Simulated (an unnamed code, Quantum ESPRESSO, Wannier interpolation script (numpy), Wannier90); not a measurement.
## SnSb: spin Hall conductivity from Wannier functions

How well does SnSb turn a charge current into a spin current?

Main program and level: unnamed code; PBE, plane waves, spinors with spin–orbit coupling; Wannier interpolation.

## Step 1: The starting structure

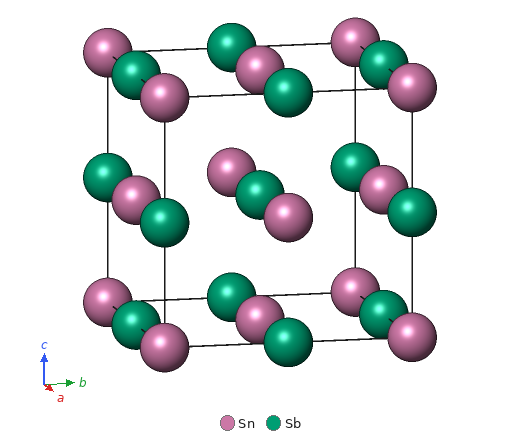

The cell as given, slightly off an axis (tin pink, antimony teal). This picture shows the conventional cell, with its axes. Some periodic images of atoms are drawn too.

The cell is taken from the Crystallography Open Database. 

## Step 2: The state with spin–orbit coupling

A spin Hall current needs spin–orbit coupling here, so the states are spinors from the start. The run fixes the density and the energy scale for the windows of the Wannier step. A path through the zone is solved too, as a test for the model.

Contents of input.yaml:

```yaml
crystal:
  lattice:
    - [0.0, 3.065, 3.065]
    - [3.065, 0.0, 3.065]
    - [3.065, 3.065, 0.0]
  atoms:
    - { symbol: Sn, position: [0.0, 0.0, 0.0] }
    - { symbol: Sb, position: [0.5, 0.5, 0.5] }
kpoints:
  mp_grid: { grid: [6, 6, 6] }
  band_path:
    path:
      - [0.0, 0.0, 0.0]
      - [0.5, 0.0, 0.5]
      - [0.625, 0.25, 0.625]
      - [0.375, 0.375, 0.75]
      - [0.0, 0.0, 0.0]
      - [0.5, 0.5, 0.5]
    npoints: 15
scf:
  occupations: { method: fermi_dirac, width: 0.05 }
  n_extra_bands: 9
  max_iter: 120
hamiltonian:
  xc: pbe
  pseudopotentials: { kind: nc_fr }
magnetization:
  noncollinear: true
  spin_orbit: true
basis:
  ecutwfc: 870.0
output:
  write_bands: true
  eigenvalues: true
checkpoint:
  write: ck
```

Run with:

```bash
$ dft run input.yaml --threads 2 --pin off --max-ram 6144MiB --backend cpu --events-out ev --progress --plain --runs-dir out
```

Numbers of over 12 decimals in the logs are rounded to 6 here.

Output:

```text
Warning: basis.ecutwfc = 870 eV is below the records' recommended 1088.45545 eV, and the density's cutoff is lower with it unless basis.ecutrho_ratio is high enough to keep the records' density cutoff: compare with a run at a higher cutoff
scf.n_extra_bands = 9 over 29 filled bands (N_el = 29.0): the run solves 38 bands
Engine: dft, aarch64-unknown-linux-gnu
Pseudopotentials: kind: nc_fr
Pseudopotential: Sn, nc_fr, valence charge 14, recommended cutoff 979.609905 eV (normal), Sn.nc_fr.paw (PseudoDojo's, or run here from an input of PseudoDojo's: the run reads no file of this project's for it)
Pseudopotential: Sb, nc_fr, valence charge 15, recommended cutoff 1088.45545 eV (normal), Sb.nc_fr.paw (PseudoDojo's, or run here from an input of PseudoDojo's: the run reads no file of this project's for it)
Functional definition: PBE
  parameter kappa = 0.804
  parameter beta = 0.066725
  exchange = pbe_x(kappa = kappa, mu = beta*pi^2/3)
  correlation = pbe_c(beta = beta)
non-collinear run that drives no moment, with spin-orbit: no starting moment large enough to seed its density (crystal.atoms[].spin), no starting occupations that ask for one, no magnetisation constraint and no magnetic field, so the semilocal B_xc is pinned to zero
Crystal: 2 atoms, lattice volume = 57.587 Å³
Basis set: ecut = 870 eV, 3383 PW (Γ)
Bands: 38, of which v1, the nominal top of the filled ones, is band 29 counted from 1 (28 counted from 0)
Symmetry: 48 space group operations + 48 with time reversal
Magnetic group: BNS 225.117 (UNI 1619), of the structure as read, at distance tolerance 3.9e-5 Å
k-points: 16 of 216
Projection manifold: j_resolved (fully-relativistic pseudo-atomic orbitals)
Non-local potential: Sn, projectors of the file, l = 0: 2, l = 1: 4, l = 2: 4, l = 3: 4
Non-local potential: Sb, projectors of the file, l = 0: 2, l = 1: 4, l = 2: 4, l = 3: 4
Initial density: superposition of atomic densities (chi_scale 0.1, normalization cell, long waves kept (reshape's long-wave potential 0.00 eV rms))
Initial wavefunctions: pseudopotential atomic-orbital guess
Functional: x = pbe(κ = 0.804, μ = 0.219515), c = pbe(β = 0.066725)
SCF iter   1: F=—  HF=-4617.267968 eV  |F-HF|=—  |Δ(HF+E_count)|=         —  Δρ=1.42e-2  dr2=9.01e-2  dr2_m=0.00e0 (ungated)  ethr=3.10e-3  |M|=0.00e0 ∫|m|=0.00e0 μB  |m|>n=0.0e0 m-floor=0.0e0 τ_xc=0.0e0  β_m=0.30  ⟨swp⟩=9.6  Hψ=1621  notcnv=0
preconditioner: auto → none  [insulator: Δε(μ)=0.224 eV  Ē_g=8.889 eV  σ=0.050 eV  W_gap=0.72  n_scr=14 (ndim 8)  ℏωp=14.7 eV  f_vac=0.000  D(μ)=0.98/eV (n_scr^D=0)  ε∞_Penn≈3.7]
SCF iter   2: F=—  HF=-4617.264700 eV  |F-HF|=—  |Δ(HF+E_count)|=   3.27e-3  Δρ=9.58e-3  dr2=3.89e-2  dr2_m=0.00e0 (ungated)  ethr=3.11e-4  |M|=0.00e0 ∫|m|=0.00e0 μB  |m|>n=0.0e0 m-floor=0.0e0 τ_xc=0.0e0  β_m=0.58  ⟨swp⟩=1.6  Hψ=390  notcnv=0  defer=26
SCF iter   3: F=—  HF=-4617.268879 eV  |F-HF|=—  |Δ(HF+E_count)|=   4.18e-3  Δρ=2.06e-3  dr2=1.28e-3  dr2_m=0.00e0 (ungated)  ethr=1.34e-4  |M|=0.00e0 ∫|m|=0.00e0 μB  |m|>n=0.0e0 m-floor=0.0e0 τ_xc=0.0e0  β_m=0.79  ⟨swp⟩=2.0  Hψ=562  notcnv=0  defer=34
SCF iter   4: F=—  HF=-4617.269284 eV  |F-HF|=—  |Δ(HF+E_count)|=   4.05e-4  Δρ=1.30e-3  dr2=1.45e-3  dr2_m=0.00e0 (ungated)  ethr=4.43e-6  |M|=0.00e0 ∫|m|=0.00e0 μB  |m|>n=0.0e0 m-floor=0.0e0 τ_xc=0.0e0  β_m=0.79  ⟨swp⟩=2.0  Hψ=514  notcnv=0  defer=34
SCF iter   5: F=—  HF=-4617.268740 eV  |F-HF|=—  |Δ(HF+E_count)|=   5.43e-4  Δρ=4.36e-4  dr2=6.51e-5  dr2_m=0.00e0 (ungated)  ethr=4.43e-6  |M|=0.00e0 ∫|m|=0.00e0 μB  |m|>n=0.0e0 m-floor=0.0e0 τ_xc=0.0e0  β_m=0.78  ⟨swp⟩=3.0  Hψ=488  notcnv=0  defer=34
SCF iter   6: F=—  HF=-4617.268731 eV  |F-HF|=—  |Δ(HF+E_count)|=   9.47e-6  Δρ=1.38e-5  dr2=3.77e-8  dr2_m=0.00e0 (ungated)  ethr=3.45e-10  |M|=0.00e0 ∫|m|=0.00e0 μB  |m|>n=0.0e0 m-floor=0.0e0 τ_xc=0.0e0  β_m=0.89  ⟨swp⟩=8.9  Hψ=1545  notcnv=0
SCF iter   7: F=-4617.268731 eV  HF=-4617.268731 eV  |F-HF|=2.07e-10  |Δ(HF+E_count)|=   6.60e-8  Δρ=1.56e-6  dr2=3.49e-10  dr2_m=0.00e0 (ungated)  ethr=1.30e-10  |M|=0.00e0 ∫|m|=0.00e0 μB  |m|>n=0.0e0 m-floor=0.0e0 τ_xc=0.0e0  ⟨swp⟩=1.2  Hψ=881  notcnv=0
SCF 1 converged in 7 iterations: F = -4617.268731 eV  dr2 = 3.49e-10
NSCF: frozen V_eff on 76 k-points
SCF converged after 7 iterations
Magnetization: |M| = 0.0000 μB,  M = (+0.0000, +0.0000, +0.0000) μB
Absolute magnetization: 0.0000 μB (∫|m|)
  site 0: m = (+0.0000, +0.0000, +0.0000) μB, |m| = 0.0000 μB  (R = 1.26 Å)
  site 1: m = (+0.0000, +0.0000, +0.0000) μB, |m| = 0.0000 μB  (R = 1.26 Å)
Free energy (F): -4617.268731 eV
Harris-Foulkes:  -4617.268731 eV  (|F-HF|=2.07e-10)
Internal energy: -4617.260769 eV  (E = F + TS)
E sigma→0 (E₀):  -4617.264750 eV
Entropy (-TS):   -0.007962 eV (-3.981 meV/atom)
Fermi energy:    10.310658 eV
--- Per-component energies (eV) ---
  E_band       = -242.417526
  E_kinetic    = 2726.303646
  E_local      = -2023.638936  (includes V_loc(G=0)·N_el)
  E_nonlocal   = -2371.138489
  E_hartree    = 1073.107734
  E_xc         = -1217.235201
  E_vxc        = -720.159039  (∫ρ·V_xc dr)
  E_ewald      = -2804.659524
  E_smearing   = -0.007962  (= −TS)
  E_closure    = 0.000000  (closes the sum)
  Σ components = -4617.268731   (vs F -4617.268731, Δ=0.00e0)
--- Band table (eV; the first three rows and the last of 16) ---
  k-point 0: bands = [... 25 lower, 9.1483, 9.9072, 9.9072, 9.9072, 9.9072, 14.4608, 14.4608, 15.2859, ... 5 higher]
  k-point 1: bands = [... 25 lower, 9.4080, 9.9463, 9.9463, 10.8263, 10.8263, 13.4279, 13.4279, 14.0013, ... 5 higher]
  k-point 2: bands = [... 25 lower, 9.6818, 10.1688, 10.1688, 11.4172, 11.4172, 11.9442, 11.9442, 12.3813, ... 5 higher]
  k-point 15: bands = [... 25 lower, 5.7119, 6.7629, 6.7629, 9.8587, 9.8587, 13.9545, 13.9545, 14.5858, ... 5 higher]
```

Run time: 25 s. Hardware: 2 threads of Arm Neoverse V2, shared host; peak memory 0.7 GiB; 50 s of CPU time.

In the SCF lines HF is the Harris–Foulkes energy and dr2 the Hartree energy of the density residual, in eV; the loop may stop once dr2 is under the threshold and the program's other checks hold. Hψ counts applications of the Hamiltonian.

Numbers from this step:

| Item | Value |
| --- | --- |
| Fermi energy | 10.31 eV |

The run, held to time reversal, converged; its Fermi energy lies at 10.31 eV on this program's zero.

The cutoff lies under the one recommended for these potentials, to save time; total energies need not be converged at it.

## Step 3: Wannier functions

Hall sums need up to millions of k-points, far too many to solve directly. Wannier functions carry the Hamiltonian from a coarse mesh to any point. States in the frozen window are kept exactly on the mesh, and the wide outer window gives the s and p orbitals states to project on.

Trial orbitals: Sn 5s, Sn 5p, Sb 5s and Sb 5p (16 spinor functions). The windows are counted from the Fermi energy of the run before: outer to 12.4 eV above it, frozen to 1.4 eV.

input.yaml, the sections that differ from step 2:

```yaml
kpoints:
  mp_grid: { grid: [6, 6, 6] }
checkpoint:
  read: ck
  post_process_only: true
output:
  wannier:
    kmesh: [4, 4, 4]
    projections:
      - { species: Sn, l: s, shell: 5 }
      - { species: Sn, l: p, shell: 5 }
      - { species: Sb, l: s, shell: 5 }
      - { species: Sb, l: p, shell: 5 }
    seedname: w
    disentanglement: { window: [-1.41, 22.69], frozen_window: [-1.41, 11.74] }
# crystal, scf, hamiltonian, magnetization, basis: as in step 2
```

Output:

```text
[...]
Crystal: 2 atoms, lattice volume = 57.587 Å³
Basis set: ecut = 870 eV, 3383 PW (Γ)
Bands: 38, of which v1, the nominal top of the filled ones, is band 29 counted from 1 (28 counted from 0)
Symmetry: 48 space group operations + 48 with time reversal
[...]
k-points: 16 of 216
Projection manifold: j_resolved (fully-relativistic pseudo-atomic orbitals)
[...]
Stability of the state it starts from, as read at its close in the noncollinear treatment: not read negative (Ritz values of 1 − χ₀K, real part plus size of imaginary part, from 0.92 to 0.97, by its mixing steps under the symmetry group of the SCF that read it)
[...]
NSCF: frozen V_eff on 16 k-points
SCF 1: post-processed at a frozen density
[...]
WARN: eigensolver did not converge in 3 slots of this pass, the one above among them; of largest residual over every band (k=0): 2 band(s) unlocked (lowest unlocked band 36, counted from 0; max residual 2.71e-4 eV among the unlocked bands, 2.71e-4 eV over every band); of lowest unlocked band (k=0): band 36
the Wannier pass solved 11 of the 64 points of its mesh, and has the states at the others by symmetry: states obtained by the crystal's operations at points that were solved too leave a residual of 3.66e-13 eV (read by the count's bands and the next), within 6.67e-6 eV
[...]
post-processed at a frozen density (a non-self-consistent diagonalisation pass)
Frozen density: held to its close (this run's Kohn–Sham map moves it by 0.975 times the closing residual that it is held to, a close tighter than 2.5e-8 e/Å³ being held as that figure; up to 4 times is held)
Magnetization: |M| = 0.0000 μB,  M = (+0.0000, +0.0000, +0.0000) μB
Absolute magnetization: 0.0000 μB (∫|m|)
  site 0: m = (+0.0000, +0.0000, +0.0000) μB, |m| = 0.0000 μB  (R = 1.26 Å)
  site 1: m = (+0.0000, +0.0000, +0.0000) μB, |m| = 0.0000 μB  (R = 1.26 Å)
Free energy (F): -4617.268731 eV
[...]
Internal energy: -4617.260769 eV  (E = F + TS)
E sigma→0 (E₀):  -4617.264750 eV
Entropy (-TS):   -0.007962 eV (-3.981 meV/atom)
Fermi energy:    10.310658 eV
[...]
--- Band table (eV; the first three rows and the last of 16) ---
  k-point 0: bands = [... 25 lower, 9.1483, 9.9072, 9.9072, 9.9072, 9.9072, 14.4608, 14.4608, 15.2859, ... 5 higher]
  k-point 1: bands = [... 25 lower, 9.4080, 9.9463, 9.9463, 10.8263, 10.8263, 13.4279, 13.4279, 14.0013, ... 5 higher]
  k-point 2: bands = [... 25 lower, 9.6818, 10.1688, 10.1688, 11.4172, 11.4172, 11.9442, 11.9442, 12.3813, ... 5 higher]
  k-point 15: bands = [... 25 lower, 5.7119, 6.7629, 6.7629, 9.8587, 9.8587, 13.9545, 13.9545, 14.5858, ... 5 higher]
```

Wall time 38 s (2 threads); peak memory 0.77 GiB.

The run warns that some states missed the solver's threshold; the test on the path below shows whether that reached the model.

The run wrote the overlaps, projections and energies for the next step.

(Part 1 of 2 ends here.)

[Logs and program files are shortened in this print: banners, set-up blocks, solver, clock and traceback lines can be left out without a mark of their own.]

[Logs are printed without paths, hosts, clocks, repeated set-up lines and the standing remarks that a program may print on its own settings, such as how far it seeks lower states.]

[Hosts, paths, dates, database ids (printed as entryN), source tags and the programs' standing remarks are cut or masked in the printed files.]

[Where a cell is said to come from a database of computed structures, the database is the Materials Project.]

[Lattice constants of own cells that a recipe calls measured were typed without a cited source.]

[This study's Quantum ESPRESSO runs used version 7.5.]
